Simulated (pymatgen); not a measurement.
# RuSe₂ seen with X-rays and with neutrons

RuSe₂, cubic, space group Pa3̄ (No. 205), a = 5.934 Å. The two patterns below are simulations from the same structure, for Cu Kα radiation (1.5418 Å) and neutrons of 1.594 Å (without magnetic scattering). The axis d doesn’t depend on the wavelength, so lines of the same planes stand at the same place.

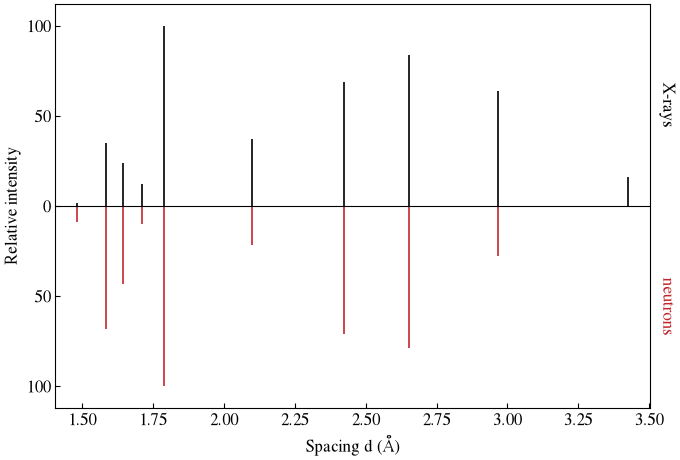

(311), at d = 1.789 Å, is the strongest line with both in the range shown. (321) goes from 35 % with X-rays to 68 % with neutrons. (200) goes from 64 % with X-rays to 28 % with neutrons. X-rays scatter from electrons, so Ru with 44 of them outweighs Se with 34, and the atoms' scattering falls off towards small d. Neutrons scatter from nuclei, without such a fall-off, and with scattering lengths that have nothing to do with the number of electrons: 7.0 fm for Ru and 8.0 fm for Se. The X-ray pattern was computed with B factors of 0.5 to 0.7 Å², the neutron pattern with the atoms at rest. Both patterns are scaled to their strongest line in the range shown; lines under about 2 % are missing.

What the underlying runs cost (pymatgen, RuSe2), all on 1 thread of Arm Neoverse V1, shared host:

| run | wall time |
| --- | --- |
| X-ray powder pattern | 1.7 s |
| neutron powder pattern | 1.5 s |
